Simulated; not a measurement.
# Sharvin conductance of Co (P6_3/mmc), part 5 of 5

Wanted: the ballistic conductance of Co (P6_3/mmc) along low-index directions, as a figure of merit for narrow wires.

unnamed code; plane-wave DFT, PBE, PAW files, collinear spin; ballistic transport by layer matching (Landauer), zero bias.

So far. Step 6 (Current along the normal of (102)): The ballistic conductance of the lead is 1.3e15 S/m², 20 % over the 1.1e15 S/m² of the last finished run.

### Step 10. Transmission mesh of span 130 Å: output.transmission.kmesh = [60, 60]

This rung of the mesh ladder takes 60×60 points.

input.yaml

```yaml
crystal:
  lattice:
    - [2.5054, 0.0, 0.0]
    - [-1.2527, 2.1697400466, 0.0]
    - [0.0, 0.0, 4.0893]
  atoms:
    - { symbol: Co, position: [0.6666666667, 0.3333333333, 0.25], spin: 2.0 }
    - { symbol: Co, position: [0.3333333333, 0.6666666667, 0.75], spin: 2.0 }
magnetization:
  spin_polarized: true
hamiltonian:
  xc: pbe
scf:
  occupations: { method: fermi_dirac, width: 0.1 }
kpoints:
  mp_grid: { grid: [18, 18, 10] }
output:
  transmission:
    leads: [[0, 0]]
    kmesh: [60, 60]
    e_range: [-0.27, 0.27]
    de: 0.036
```

Command:

```bash
$ dft run input.yaml --threads 4 --pin off --max-ram 15360MiB --backend cpu --events-out ev --progress --plain --runs-dir out
```

Numbers of over 12 decimals in the logs are rounded to 6 here.

Output:

```text
[...]
Crystal: 2 atoms, lattice volume = 22.230 Å³
Basis set: ecut = 420 eV, 427 PW (Γ)
Bands: 23, of which v1, the nominal top of the filled ones, is band 17 counted from 1 (16 counted from 0)
Symmetry: 24 space group operations
[...]
k-points: 222 of 3240
[...]
Starting moments: Σ|m| = 4 μB on 2 of 2 sites
[...]
SCF iter   1: F=—  HF=-10251.715054 eV  |F-HF|=—  |Δ(HF+E_count)|=         —  Δρ=7.70e-2 (↑5.45e-2 ↓7.70e-2)  dr2=2.16e0  dr2_m=5.60e-2  M=3.481 μB ∫|m|=3.634 μB  β_m=0.30  ethr=3.10e-3  ⟨swp⟩=4.9  Hψ=37384  notcnv=0
[...]
SCF iter  10: F=-10252.325353 eV  HF=-10252.325353 eV  |F-HF|=1.82e-12  |Δ(HF+E_count)|=   6.35e-9  Δρ=8.26e-7 (↑3.77e-7 ↓8.26e-7)  dr2=1.00e-10  dr2_m=5.06e-11  M=3.242 μB ∫|m|=3.583 μB  ethr=9.55e-11  ⟨swp⟩=1.5  Hψ=27482  notcnv=0
SCF 1 converged in 10 iterations: F = -10252.325353 eV  dr2 = 1.00e-10
[...]
transmission: 402 of 3972 steps passed
transmission: 798 of 3972 steps passed
[...]
transmission: 3972 of 3972 steps passed
SCF converged after 10 iterations
Magnetization: 3.2423 μB (18.6212 up, 15.3788 down)
Absolute magnetization: 3.5838 μB (∫|ρ↑−ρ↓|, with the PAW one-centre terms)
[...]
Per-site moments (μB) at R_I (Å): [(1.698988, 1.033141), (1.698988, 1.033141)]
Free energy (F): -10252.325353 eV
[...]
Internal energy: -10252.262804 eV  (E = F + TS)
E sigma→0 (E₀):  -10252.294079 eV
Entropy (-TS):   -0.062548 eV (-31.274 meV/atom)
Fermi energy:    18.174505 eV
[...]
--- Band table (eV; the first three rows and the last of 444) ---
  k-point 0 ↑: bands = [... 13 lower, 15.8918, 15.8918, 16.2550, 16.2550, 17.2931, 17.2931, 17.8982, 24.1179, ... 2 higher]
  k-point 1 ↑: bands = [... 13 lower, 15.8663, 15.8663, 16.3141, 16.3141, 17.2876, 17.2876, 17.4993, 24.7145, ... 2 higher]
  k-point 2 ↑: bands = [... 13 lower, 15.7979, 15.7979, 16.4591, 16.4591, 16.6572, 17.2654, 17.2654, 26.1765, ... 2 higher]
  k-point 221 ↓: bands = [... 13 lower, 16.4512, 17.9987, 17.9987, 19.2411, 19.2411, 24.3440, 24.3440, 25.9962, ... 2 higher]
--- Transmission ---
  basis      : 55 plane waves across, 6 finite elements along
  points     : 331, standing for a mesh of 60 x 60
[...]
crystal 0  : Co2, at the sites [0, 0], period 4.0893 Å: whole cells are its period
[...]
filled         : 8.5 meV over the level at which it is neutral
    channels       : 5.950000e-1 up, 1.305278e0 down
[...]
slowest decay  : 0.0474 /Å at (0.2167, 0.0500)
```

Wall time 54 s (4 threads of Intel Xeon 6975P-C (Granite Rapids), shared host); peak memory 0.5 GiB.

This step gave:

- free energy: -10252.3254 eV
- energy at zero smearing: -10252.2941 eV
- magnetization: 3.242 μB
- absolute magnetization: 3.584 μB
- site moments: 1.699, 1.699 μB
- cell area: 5.436 Å²
- ballistic conductance of the lead: 1.35e15 S/m²
- estimated errors of the lead's conductance: 0, 1.2, 0.1 % (band edges, k-mesh, distance from neutral)
- lead conductance per cell: 0.9454 G₀

Per spin. The open channels, zone mean by energy, zero at the Fermi level:

```csv
energy (eV),lead up,lead down
-0.270,0.532,1.23
-0.234,0.532,1.26
-0.198,0.543,1.27
-0.162,0.562,1.28
-0.126,0.565,1.31
-0.090,0.568,1.30
-0.054,0.572,1.30
-0.018,0.583,1.29
0.018,0.595,1.31
0.054,0.588,1.33
0.090,0.595,1.30
0.126,0.605,1.31
0.162,0.612,1.27
0.198,0.615,1.29
0.234,0.638,1.26
0.270,0.635,1.22
```

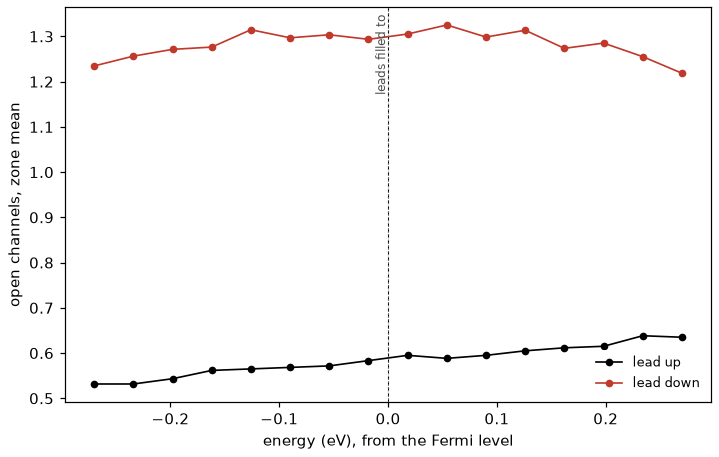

Open channels, zone mean, plotted against energy.

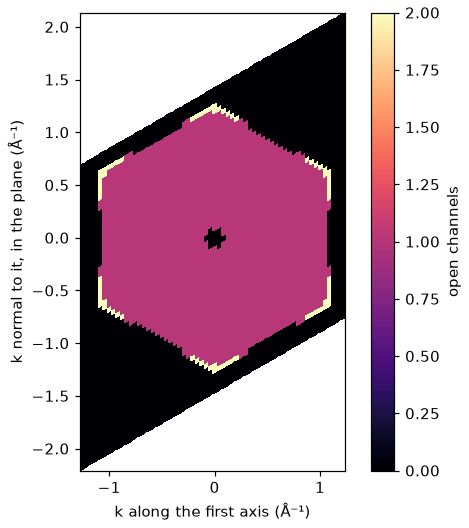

Open channels over k1 and k2. At -0.0180 eV from the Fermi level (the log's summary may quote the solved energy on the other side of it), spin up.

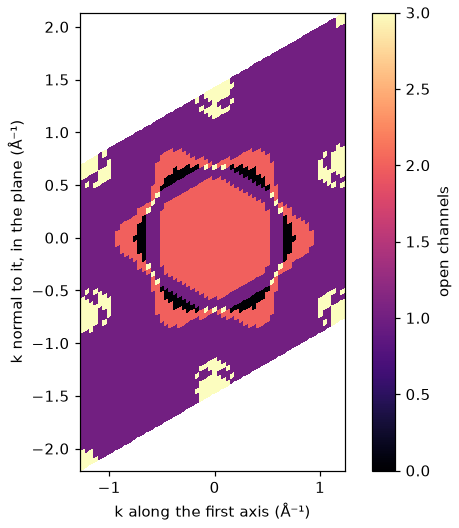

Open channels over k1 and k2. At -0.0180 eV from the Fermi level (the log's summary may quote the solved energy on the other side of it), spin down.

Spin up, k parallel (0, 0); listed up to 1.5 Å⁻¹. The Im kz of the slowest decaying states by energy, zero at the Fermi level:

```csv
energy (eV),decay 1 (Å⁻¹),decay 2 (Å⁻¹),decay 3 (Å⁻¹)
-0.270,0.0184,0.737,1.10
-0.234,0.0472,0.750,1.11
-0.198,0.0638,0.762,1.11
-0.162,0.0767,0.773,1.12
-0.126,0.0876,0.784,1.12
-0.090,0.0970,0.795,1.13
-0.054,0.105,0.805,1.13
-0.018,0.113,0.815,1.14
0.018,0.120,0.825,1.15
0.054,0.127,0.835,1.15
0.090,0.133,0.844,1.16
0.126,0.139,0.853,1.16
0.162,0.144,0.862,1.17
0.198,0.149,0.870,1.17
0.234,0.154,0.879,1.18
0.270,0.158,0.887,1.18
```

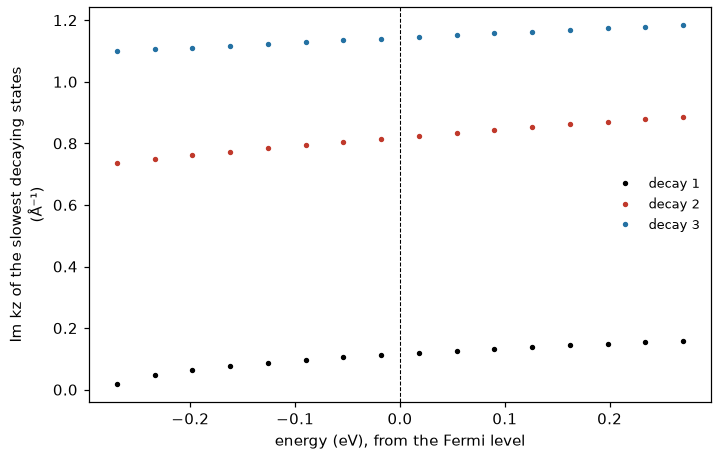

Im kz of the slowest decaying states, plotted against energy.

Spin down, k parallel (0, 0); listed up to 1.5 Å⁻¹. Im kz of the slowest decaying states against energy, zero at the Fermi level:

```csv
energy (eV),decay 1 (Å⁻¹),decay 2 (Å⁻¹),decay 3 (Å⁻¹),decay 4 (Å⁻¹)
-0.270,0.0844,0.220,0.430,0.657
-0.234,0.100,0.197,0.448,0.670
-0.198,0.113,0.170,0.465,0.683
-0.162,0.125,0.133,0.480,0.695
-0.126,0.0770,0.135,0.493,0.707
-0.090,0.144,0.506,0.719,-
-0.054,0.153,0.517,0.730,-
-0.018,0.161,0.528,0.742,-
0.018,0.168,0.537,0.752,-
0.054,0.175,0.546,0.763,-
0.090,0.181,0.554,0.773,-
0.126,0.187,0.562,0.783,-
0.162,0.193,0.568,0.793,-
0.198,0.198,0.574,0.803,-
0.234,0.203,0.579,0.812,-
0.270,0.208,0.584,0.821,-
```

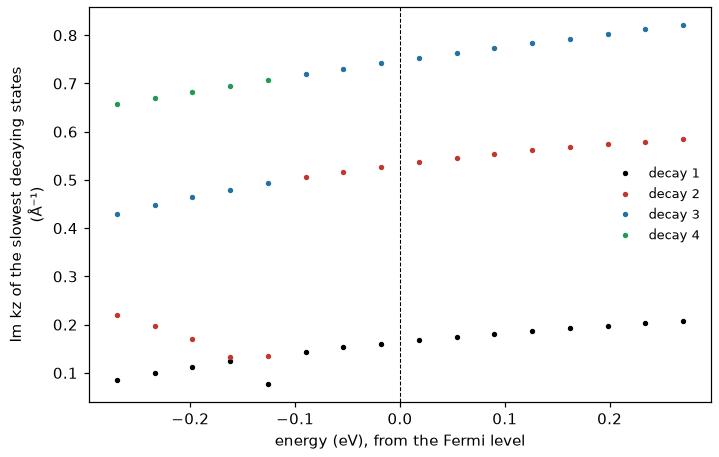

Im kz of the slowest decaying states against energy.

### Step 11. Conductance against the mesh

This step: plane-wave DFT, PBE, PAW files, collinear spin; ballistic transport by layer matching (Landauer), zero bias; conductance against the mesh across the current.

Ballistic conductance of the lead against span of the mesh:

```csv
span of the mesh (Å),ballistic conductance of the lead (S/m²)
20.0,1.4e15
40.0,1.3e15
80.0,1.3e15
130.0,1.3e15
```

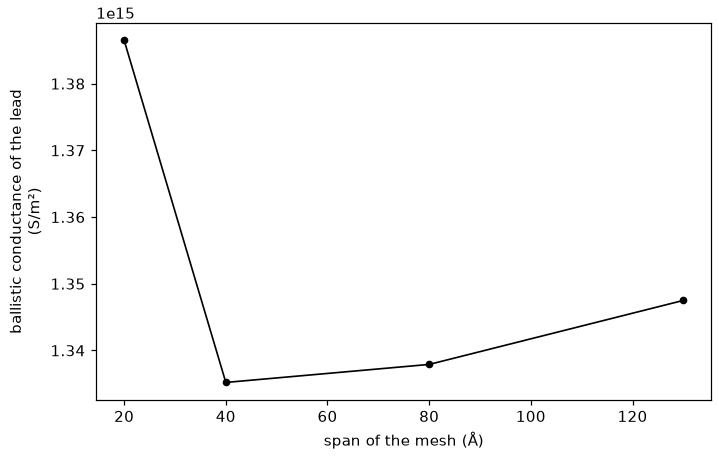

Ballistic conductance of the lead against span of the mesh.

### Step 12. Summary of results

```
Sharvin conductance along the normal of (001) : 1.3e15 S/m²
Sharvin conductance along the normal of (100) : 1.0e15 S/m²
Sharvin conductance along the normal of (110) : 1.1e15 S/m²
Sharvin conductance along the normal of (102) : 1.3e15 S/m²
DOS at the Fermi level per atom               : 0.913 states/eV an atom
r.m.s. Fermi speed                            : 4.3e5 m/s
resistivity × relaxation time                 : 1.2e-21 Ω m s
```

In words: Co (P6_3/mmc) conducts ballistically at 1.0 to 1.3×10¹⁵ S/m², near copper's free-electron value, G0 k_F²/4π = 1.14×10¹⁵ S/m² for k_F = 1.36 Å⁻¹. The mean over these directions is 1.2×10¹⁵ S/m²; for a spherical Fermi surface 3/(4 G/A) would give ρλ = 6.3×10⁻¹⁶ Ω m², and narrow wires want a small ρλ. The best direction conducts 28 % more than the worst, well beyond the error estimate of up to 3.7 % for each. Along the first direction spin up carries 30 % of the channels, in the thermal mean. This Fermi surface has several sheets, so the spherical formula is a guide alone. With the measured resistivity, 5.6 µΩ cm at 273 K (CRC Handbook of Chemistry and Physics, 84th ed., 2003, Electrical Resistivity of Pure Metals), ρτ gives a relaxation time of 22 fs and a mean free path near 9.4 nm. A ballistic conductance counts channels; it says nothing of how often electrons scatter. One magnetic start was tried, and the two spins conduct in parallel without mixing.

[Logs are printed without paths, hosts, clocks, repeated set-up lines and the standing remarks that a program may print on its own settings, such as how far it seeks lower states.]

[Hosts, paths, dates, database ids (printed as entryN), source tags and the programs' standing remarks are cut or masked in the printed files.]
